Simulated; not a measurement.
# AlH4+ (singlet): trial inputs and their diagnosis at distance H2–H3 = 0.826 Å

2 inputs are run for AlH4+ (singlet) as typed; the log has to tell whether the result can be used and what must change.

The runs use an electronic-structure code, Gaussian basis; the settings change from run to run.

52 further runs of the same task are left out: 33 for a known fault of the program, 1 for a mislabelled method, 13 that didn't finish, 5 set aside as unsound or not needed.

## (1) The geometry

The geometry derives from a PBE0/def2-TZVP stationary point (not a proven minimum). One bond is set to the value named and the two fragments are kept rigid.

5 atoms, charge 1, spin multiplicity 1.

Atoms are counted from 1 here; the program's logs count them from 0.

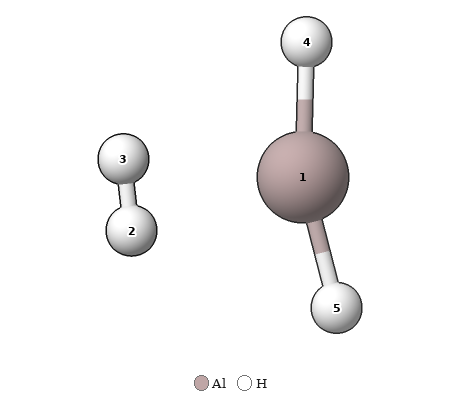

The geometry (aluminium light grey, hydrogen white); atoms are numbered from 1 in the order of the file.

## (2) Input 1

Input file in.yaml:

```yaml
crystal:
  periodic: [false, false, false]
  atoms:
    - {symbol: Al, position_ang: [0.000000, -0.001833, -0.118619]}
    - {symbol: H, position_ang: [0.000001, -0.386626, 1.922431]}
    - {symbol: H, position_ang: [-0.000001, 0.439374, 1.922431]}
    - {symbol: H, position_ang: [-0.000002, 1.535102, -0.334770]}
    - {symbol: H, position_ang: [0.000002, -1.538768, -0.334771]}
basis:
  gaussian: {orbitals: def2-SVP}
total_charge: 1
magnetization: {spin_polarized: false}
correlation: {method: dmrg, electrons: outside_noble_gas, diis_vectors: 1}
accuracy: high
scf: {lower_state_search: off}
output: {forces: true}
```

Started as:

```
$ dft run in.yaml --threads 1 --pin off --events-out ev --progress --plain --max-ram 2393MiB
```

The program printed:

```text
Error: YAML parse error: error: line 13 column 23: unknown variant `dmrg`, expected one of mp2, rpa, ccsd, ccsd_t, bccd, bccd_t, ccsdt, ccsdt_q, ccsdt_q_b, ccsdtq, fci, sc_nevpt2, fic_nevpt4_sd, fic_mrcisd_q, fic_mrcisd_q_relaxed
  --> <input>:13:23
   |
11 | total_charge: 1
12 | magnetization: {spin_polarized: false}
13 | correlation: {method: dmrg, electrons: outside_noble_gas, diis_vectors: 1}
   |                       ^ unknown variant `dmrg`, expected one of mp2, rpa, ccsd, ccsd_t, bccd, bccd_t, ccsdt, ccsdt_q, ccsdt_q_b, ccsdtq, fci, sc_nevpt2, fic_nevpt4_sd, fic_mrcisd_q, fic_mrcisd_q_relaxed
14 | accuracy: high
15 | scf: {lower_state_search: off}
   |
```

It took 0.03 s on 1 thread of Arm Neoverse V1, shared host.

**Diagnosis.** The run was refused. The method's name isn't one that the program knows. Cure: name one from the list in the message.

## (3) Input 2

Input file in.yaml:

```yaml
crystal:
  periodic: [false, false, false]
  atoms:
    - {symbol: Al, position_ang: [0.000000, -0.001833, -0.118619]}
    - {symbol: H, position_ang: [0.000001, -0.386626, 1.922431]}
    - {symbol: H, position_ang: [-0.000001, 0.439374, 1.922431]}
    - {symbol: H, position_ang: [-0.000002, 1.535102, -0.334770]}
    - {symbol: H, position_ang: [0.000002, -1.538768, -0.334771]}
basis:
  gaussian: {orbitals: STO-3G, fitting: {mean_field: def2-universal-jkfit}}
total_charge: 1
correlation: {method: fic_mrcisd_q, electrons: outside_noble_gas, active_space: {window: {electrons: 2, orbitals: 2}, states: [{multiplicity: 1, irrep: 12, weights: [1]}]}}
```

Launched as before.

The program printed:

```text
Functional definition: HF
  name "HF"
  cite "Fock, Z. Phys. 61, 126 (1930) doi:10.1007/BF01340294"
  parent pbe
  exchange = exact_x
  correlation = 0
the irreps are read with x along [0.000, 0.000, 1.000], y along [0.000, -1.000, 0.000] and z along [1.000, 0.000, -0.000] of the geometry given
200 factors; integrals over basis functions are off by at most 7.0e-3 eV
mean field evaluation 1: about -6559.6345 eV, gradient 1.0e1 eV
mean field evaluation 2: about -6560.0484 eV, gradient 1.9e0 eV
mean field evaluation 4: about -6560.0690 eV, gradient 2.5e-2 eV
mean field -6560.06900524 eV, -241.0780893681 hartree, gradient 3.6e-6 eV, S^2 0.000000; 0 other end points of the search recorded, 0 dependent functions left out
reference -6560.06900524 eV, -241.0780893681 hartree; 8, 8 occupied and 5, 5 virtual orbitals, 200 factors
Error: the irrep 12 is not accepted for these orbitals, which take A', A'', or 1 to 2
```

It took 0.06 s on 1 thread of Arm Neoverse V1, shared host.

**Diagnosis.** The run stopped with an error. The symmetry label isn't in the molecule's group. To mend it, name an irrep that the log lists.

## (4) How the runs ended

```
input                 level                ended                                               cause    time
    1       'dmrg'/def2-SVP              refused  the method's name isn't one that the program knows  0.03 s
    2  MRCISD+Q(2,2)/STO-3G  stopped by an error    the symmetry label isn't in the molecule's group  0.06 s
```

1 refused, 1 stopped by an error.
